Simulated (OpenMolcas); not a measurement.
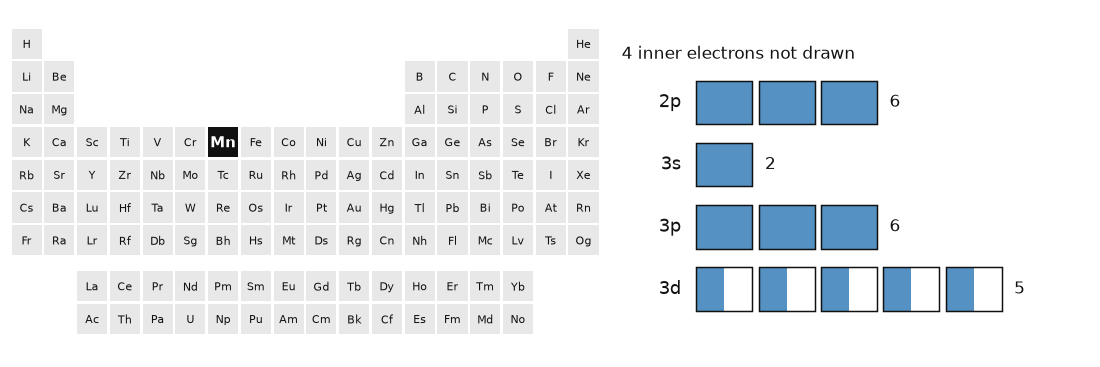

Left, the place of manganese in the periodic table; right, the outer shells of the leading configuration of the lowest level: a box for each of the 2l + 1 orbitals, shaded by the share of the shell that is filled, with the electron count at the right.

**Multiconfigurational calculation for Mn²⁺ (part 1 of 2)**

Mn²⁺, among 6 point charges of −1.5 e at 1.7 Å, trigonal antiprism (D3d), axial distortion 0.91, whose field is part of the energies. Computed at this level: state-averaged CASSCF, active space 5 electrons in the shell 3d, basis ANO-RCC-VTZP, DKH2 scalar Hamiltonian, spin-orbit coupling by RASSI with atomic mean-field integrals (OpenMolcas).

Input file:
```
&GATEWAY
Coord
1

Mn 0.0 0.0 0.0
Basis=ANO-RCC-VTZP
Group=XYZ
NoMove
AngMom=0.0 0.0 0.0
AMFI
XField
3 Angstrom 0
0.000000 1.298633 1.097065 -1.500000
1.124649 -0.649317 1.097065 -1.500000
1.124649 0.649317 -1.097065 -1.500000
&SEWARD
&RASSCF
FileOrb=start.orb
Symmetry=1
Spin=6
nActEl=5 0 0
Inactive=3 6
Ras2=5 0
CIRoot=1 1 1
SDav=1
CIMx=300
Iter=120 100
PrWF=0.3
OrbListing=Nothing
MaxOrb=0
SupSym
1
15 4 5 6 7 8 12 13 14 15 16 17 18 19 20 21
0
>>> COPY $Project.JobIph JOB001
&RASSCF
FileOrb=start.orb
Symmetry=1
Spin=4
nActEl=5 0 0
Inactive=3 6
Ras2=5 0
CIRoot=24 24 1
SDav=24
CIMx=300
Iter=120 100
PrWF=0.3
OrbListing=Nothing
MaxOrb=0
SupSym
1
15 4 5 6 7 8 12 13 14 15 16 17 18 19 20 21
0
>>> COPY $Project.JobIph JOB002
&RASSCF
FileOrb=start.orb
Symmetry=1
Spin=2
nActEl=5 0 0
Inactive=3 6
Ras2=5 0
CIRoot=75 75 1
SDav=75
CIMx=300
Iter=120 100
PrWF=0.3
OrbListing=Nothing
MaxOrb=0
SupSym
1
15 4 5 6 7 8 12 13 14 15 16 17 18 19 20 21
0
>>> COPY $Project.JobIph JOB003
&RASSI
NrOfJobIphs=3 1 24 75
1
1 2 3 4 5 6 7 8 9 10 11 12 13 14 15 16 17 18 19 20 21 22 23 24
1 2 3 4 5 6 7 8 9 10 11 12 13 14 15 16 17 18 19 20 21 22 23 24 25 26 27
28 29 30 31 32 33 34 35 36 37 38 39 40 41 42 43 44 45 46 47 48 49 50 51
52 53 54 55 56 57 58 59 60 61 62 63 64 65 66 67 68 69 70 71 72 73 74 75
IphNames
JOB001
JOB002
JOB003
EJob
SpinOrbit
DIPRint=1.0
SOCoupling=1000.0
Subsets=2
Property=9
'ANGMOM' 1 'ANGMOM' 2 'ANGMOM' 3 'MLTPL  1' 1 'MLTPL  1' 2 'MLTPL  1' 3
'AMFI' 1 'AMFI' 2 'AMFI' 3
SOProperty=3
'ANGMOM' 1 'ANGMOM' 2 'ANGMOM' 3
```

The file start.orb holds starting orbitals from an earlier step. A driver script formed the levels outside the program, from RASSI's spin-orbit matrix and the active-space energies, averaged over the components of each term or state.

Hardware: 1 thread of Arm Neoverse V1, 24 GiB of memory available, shared host.

Launched with:
```bash
OMP_NUM_THREADS=1 MOLCAS_MEM=1689 MOLCAS_PROJECT=a pymolcas a.inp > a.log  # once for each step of the input, in one work folder
```

Output (extracts):
```
--- SEWARD ---
Basis set label: MN.ANO-RCC...6S5P3D2F1G.

      Electronic valence basis set:
      ------------------
      Associated Effective Charge  25.000000 au
      Associated Actual Charge     25.000000 au
      Nuclear Model: Point charge

      Shell  nPrim  nBasis  Cartesian Spherical Contaminant
         s      21       6        X
         p      15       5        X
         d      10       3                 X
         f       6       2                 X
         g       4       1                 X
                  Relativistic Douglas-Kroll-Hess integrals:
                    - DKH order of Hamiltonian: 2
                    - DKH order of Properties : 0
                  Atomic mean-field integrals
--- RASSCF ---
Wave function specifications:
      -----------------------------

      Number of closed shell electrons          18
      Number of electrons in active shells       5
      Max number of holes in RAS1 space          0
      Max nr of electrons in RAS3 space          0
      Number of inactive orbitals                9
      Number of active orbitals                  5
      Number of secondary orbitals              45
      Spin quantum number                      2.5
      State symmetry                             1
Orbital specifications:
      -----------------------

      Symmetry species                           1   2
                                                ag  au
      Frozen orbitals                            0   0
      Inactive orbitals                          3   6
      Active orbitals                            5   0
      RAS1 orbitals                              0   0
      RAS2 orbitals                              5   0
      RAS3 orbitals                              0   0
      Secondary orbitals                        22  23
      Deleted orbitals                           0   0
      Number of basis functions                 30  29
      Number of CSFs                             1
      Number of root(s) required                 1
      Iter CI   SX   CI       RASSCF       Energy    max ROT     max BLB   max BLB  Level Ln srch  Step   QN
          iter iter root      energy       change     param      element    value   shift minimum  type update
 Nr of preliminary CI iterations:   1
      Total energies have been shifted. Add                -1000.00 au
        1   1   20    1  -162.20672605    0.00E+00  -1.17E-01*   5  13 1  1.04E-01*  0.00   0.00    SX    NO
        2   1   23    1  -162.22757677   -2.09E-02*  1.56E-01*   4  10 2  9.50E-02*  0.00   0.00    SX    NO
        3   1   17    1  -162.17930246    4.83E-02* -1.89E-01*   5  11 2 -1.63E-01*  0.00   0.00    SX    NO
        4   1   23    1  -162.20277865   -2.35E-02*  2.95E-01*   4  10 2  2.02E-01*  0.00   0.00    SX    NO
        5   1   13    1  -162.02453485    1.78E-01* -8.88E-02    4  10 2 -3.27E-01*  0.00   0.30    LS   YES
        6   1   16    1  -162.16858903   -1.44E-01* -1.16E-01*   4  10 2 -1.55E-01*  0.00   2.26    QN   YES
        7   1   20    1  -162.23536470   -6.68E-02*  4.44E-02    6  12 2 -2.69E-02*  0.00   1.22    QN   YES
        8   1   21    1  -162.23659002   -1.23E-03*  4.94E-02    4  10 2  1.32E-02*  0.00   0.59    SX   YES
        9   1   19    1  -162.23488327    1.71E-03*  4.14E-02    6  12 2 -3.15E-02*  0.00   0.39    SX   YES
       10   1   21    1  -162.23716416   -2.28E-03* -1.89E-02    4  10 2  2.05E-02*  0.00   0.69    QN   YES
        ...
       44   1   17    1  -162.23773827   -2.21E-06*  4.90E-04    5  21 1 -1.58E-04*  0.00   0.79    QN   YES
       45   1   15    1  -162.23773857   -2.99E-07* -7.94E-05    5  13 1  5.24E-05   0.00   0.85    QN   YES
       46   1   10    1  -162.23773859   -1.76E-08*  1.79E-05    5  18 1 -7.09E-06   0.00   0.90    QN   YES
       47   1   11    1  -162.23773859   -5.18E-10   5.48E-06    6  12 2  3.62E-06   0.00   0.75    QN   YES
      Convergence after 47 iterations
       48   1   11    1  -162.23773859   -8.59E-11   5.48E-06    4  10 2 -3.80E-07   0.00   0.75    QN   YES
      Natural orbitals and occupation numbers for root  1
      sym 1:   1.000000   1.000000   1.000000   1.000000   1.000000
::    RASSCF root number  1 Total energy:  -1162.23773859
--- RASSCF ---
Wave function specifications:
      -----------------------------

      Number of closed shell electrons          18
      Number of electrons in active shells       5
      Max number of holes in RAS1 space          0
      Max nr of electrons in RAS3 space          0
      Number of inactive orbitals                9
      Number of active orbitals                  5
      Number of secondary orbitals              45
      Spin quantum number                      1.5
      State symmetry                             1
Orbital specifications:
      -----------------------

      Symmetry species                           1   2
                                                ag  au
      Frozen orbitals                            0   0
      Inactive orbitals                          3   6
      Active orbitals                            5   0
      RAS1 orbitals                              0   0
      RAS2 orbitals                              5   0
      RAS3 orbitals                              0   0
      Secondary orbitals                        22  23
      Deleted orbitals                           0   0
      Number of basis functions                 30  29
      Number of CSFs                            24
      Number of root(s) required                24
      Iter CI   SX   CI       RASSCF       Energy    max ROT     max BLB   max BLB  Level Ln srch  Step   QN
          iter iter root      energy       change     param      element    value   shift minimum  type update
 Nr of preliminary CI iterations:   1
      Total energies have been shifted. Add                -1000.00 au
        1   1   13    0  -162.05764220    0.00E+00   7.65E-02    6  14 1 -2.27E-02*  0.00   0.00    SX    NO
        2   1   18    0  -162.05007757    7.56E-03* -1.06E-01*   4  10 2 -7.15E-02*  0.00   0.00    SX    NO
        3   1   22    0  -162.04511931    4.96E-03*  2.06E-01*   4  10 2  1.07E-01*  0.00   0.00    SX    NO
        4   1   15    0  -161.95846166    8.67E-02*  2.08E-01*   4  10 2 -2.23E-01*  0.00   0.00    SX    NO
        5   1   22    0  -162.00764609   -4.92E-02*  1.17E-01*   4  10 2  2.62E-01*  0.00   0.57    SX   YES
        6   1   17    0  -162.05003328   -4.24E-02* -3.15E-02    6  14 1  2.75E-02*  0.00   0.78    QN   YES
        7   1   19    0  -162.05719911   -7.17E-03*  2.99E-02    6  12 2 -3.42E-02*  0.00   1.38    QN   YES
        8   1   16    0  -162.05996828   -2.77E-03*  3.50E-03    6  12 2 -1.68E-02*  0.00   1.02    QN   YES
        9   1   15    0  -162.06019908   -2.31E-04*  1.75E-03    4  10 2 -4.02E-03*  0.00   1.26    QN   YES
       10   1   15    0  -162.06021161   -1.25E-05*  5.38E-04    6  19 1  2.50E-04*  0.00   0.98    QN   YES
       11   1   12    0  -162.06021180   -1.87E-07* -1.37E-04    6  14 1 -6.64E-05   0.00   0.79    QN   YES
       12   1    9    0  -162.06021182   -2.14E-08* -1.39E-05    7  17 1  7.84E-06   0.00   1.02    QN   YES
       13   1    7    0  -162.06021182   -1.89E-10   5.65E-06    5  21 1 -1.93E-06   0.00   0.78    QN   YES
      Convergence after 13 iterations
       14   1    7    0  -162.06021182   -3.21E-11   5.65E-06    7  20 1  2.50E-07   0.00   0.78    QN   YES
      Natural orbitals and occupation numbers for root  1
      sym 1:   0.531374   1.468626   0.531368   1.468632   1.000000
      Natural orbitals and occupation numbers for root  2
      sym 1:   0.421883   1.568690   1.003056   1.388772   0.617599
      Natural orbitals and occupation numbers for root  3
      sym 1:   0.651791   0.396301   1.589800   1.348209   1.013900
::    RASSCF root number  1 Total energy:  -1162.13277447
::    RASSCF root number  2 Total energy:  -1162.12961279
::    RASSCF root number  3 Total energy:  -1162.12961278
::    RASSCF root number  4 Total energy:  -1162.11962548
::    RASSCF root number  5 Total energy:  -1162.10645349
::    RASSCF root number  6 Total energy:  -1162.10645349
::    RASSCF root number  7 Total energy:  -1162.10396536
::    RASSCF root number  8 Total energy:  -1162.10396535
::    RASSCF root number  9 Total energy:  -1162.09669400
::    RASSCF root number 10 Total energy:  -1162.08368658
::    RASSCF root number 11 Total energy:  -1162.08368656
::    RASSCF root number 12 Total energy:  -1162.07513753
::    RASSCF root number 13 Total energy:  -1162.06613427
::    RASSCF root number 14 Total energy:  -1162.06613424
::    RASSCF root number 15 Total energy:  -1162.06426938
::    RASSCF root number 16 Total energy:  -1162.04173496
::    RASSCF root number 17 Total energy:  -1162.04173494
::    RASSCF root number 18 Total energy:  -1162.00106992
::    RASSCF root number 19 Total energy:  -1162.00106990
::    RASSCF root number 20 Total energy:  -1161.99572750
::    RASSCF root number 21 Total energy:  -1161.97967362
::    RASSCF root number 22 Total energy:  -1161.97293759
::    RASSCF root number 23 Total energy:  -1161.97293757
::    RASSCF root number 24 Total energy:  -1161.96999192
--- RASSCF ---
Wave function specifications:
      -----------------------------

      Number of closed shell electrons          18
      Number of electrons in active shells       5
      Max number of holes in RAS1 space          0
      Max nr of electrons in RAS3 space          0
      Number of inactive orbitals                9
      Number of active orbitals                  5
      Number of secondary orbitals              45
      Spin quantum number                      0.5
      State symmetry                             1
Orbital specifications:
      -----------------------

      Symmetry species                           1   2
                                                ag  au
      Frozen orbitals                            0   0
      Inactive orbitals                          3   6
      Active orbitals                            5   0
      RAS1 orbitals                              0   0
      RAS2 orbitals                              5   0
      RAS3 orbitals                              0   0
      Secondary orbitals                        22  23
      Deleted orbitals                           0   0
      Number of basis functions                 30  29
      Number of CSFs                            75
      Number of root(s) required                75
      Iter CI   SX   CI       RASSCF       Energy    max ROT     max BLB   max BLB  Level Ln srch  Step   QN
          iter iter root      energy       change     param      element    value   shift minimum  type update
 Nr of preliminary CI iterations:   1
      Total energies have been shifted. Add                -1000.00 au
        1   1   15    0  -161.95524547    0.00E+00   3.51E-02    4  15 1  1.01E-02*  0.00   0.00    SX    NO
        2   1   19    0  -161.95334568    1.90E-03* -5.56E-02    4  10 2 -3.97E-02*  0.00   0.00    SX    NO
        3   1   22    0  -161.94985762    3.49E-03*  1.13E-01*   4  10 2  6.46E-02*  0.00   0.00    SX    NO
        4   1   17    0  -161.92108168    2.88E-02*  1.36E-01*   4  10 2 -1.34E-01*  0.00   0.00    SX    NO
        5   1   24    0  -161.92286130   -1.78E-03*  1.01E-01*   4  10 2  1.83E-01*  0.00   0.49    SX   YES
        6   1   18    0  -161.94936387   -2.65E-02* -1.54E-02    5  16 1  2.48E-02*  0.00   0.73    QN   YES
        7   1   19    0  -161.95261101   -3.25E-03* -3.24E-02    4  10 2 -3.59E-02*  0.00   2.14    QN   YES
        8   1   17    0  -161.95596005   -3.35E-03* -2.14E-03    6  12 2 -1.64E-02*  0.00   1.02    QN   YES
        9   1   15    0  -161.95615962   -2.00E-04*  1.41E-03    5  11 2 -4.41E-03*  0.00   1.35    QN   YES
       10   1   13    0  -161.95617612   -1.65E-05*  2.94E-04    6  12 2 -2.19E-04*  0.00   0.96    QN   YES
       11   1   12    0  -161.95617637   -2.49E-07*  8.19E-05    6  12 2  9.48E-05   0.00   0.78    QN   YES
       12   1    7    0  -161.95617639   -2.71E-08*  6.10E-06    4  10 2 -7.25E-06   0.00   1.00    QN   YES
       13   1    5    0  -161.95617639   -1.03E-10   1.32E-06    6  12 2 -1.31E-06   0.00   0.96    QN   YES
      Convergence after 13 iterations
       14   1    5    0  -161.95617639   -5.91E-12   1.32E-06    6  12 2  2.64E-07   0.00   0.96    QN   YES
      Natural orbitals and occupation numbers for root  1
      sym 1:   0.086114   1.914318   0.999137   1.914318   0.086114
      Natural orbitals and occupation numbers for root  2
      sym 1:   1.011163   0.080716   1.889919   1.904655   0.113546
      Natural orbitals and occupation numbers for root  3
      sym 1:   0.089055   1.905589   1.888933   1.011477   0.104947
::    RASSCF root number  1 Total energy:  -1162.08584615
::    RASSCF root number  2 Total energy:  -1162.08179662
::    RASSCF root number  3 Total energy:  -1162.08179662
::    RASSCF root number  4 Total energy:  -1162.06860628
::    RASSCF root number  5 Total energy:  -1162.06532127
::    RASSCF root number  6 Total energy:  -1162.06532126
::    RASSCF root number  7 Total energy:  -1162.06460735
::    RASSCF root number  8 Total energy:  -1162.06288014
::    RASSCF root number  9 Total energy:  -1162.06024880
::    RASSCF root number 10 Total energy:  -1162.06024880
::    RASSCF root number 11 Total energy:  -1162.05132838
::    RASSCF root number 12 Total energy:  -1162.05132837
::    RASSCF root number 13 Total energy:  -1162.04193337
::    RASSCF root number 14 Total energy:  -1162.03584235
::    RASSCF root number 15 Total energy:  -1162.03584234
::    RASSCF root number 16 Total energy:  -1162.03143674
::    RASSCF root number 17 Total energy:  -1162.03143674
::    RASSCF root number 18 Total energy:  -1162.03070328
::    RASSCF root number 19 Total energy:  -1162.02946133
::    RASSCF root number 20 Total energy:  -1162.02946132
::    RASSCF root number 21 Total energy:  -1162.01844475
::    RASSCF root number 22 Total energy:  -1162.01296189
::    RASSCF root number 23 Total energy:  -1162.01296189
::    RASSCF root number 24 Total energy:  -1162.01294574
::    RASSCF root number 25 Total energy:  -1162.00937007
::    RASSCF root number 26 Total energy:  -1162.00687538
::    RASSCF root number 27 Total energy:  -1162.00618957
::    RASSCF root number 28 Total energy:  -1162.00618957
::    RASSCF root number 29 Total energy:  -1161.99714512
::    RASSCF root number 30 Total energy:  -1161.99291744
```

(Continued in part 2.) Outcome of the run: converged.

Cost: the OpenMolcas run behind this needed 29 s on one thread of Arm Neoverse V1. The machine was shared with other jobs.
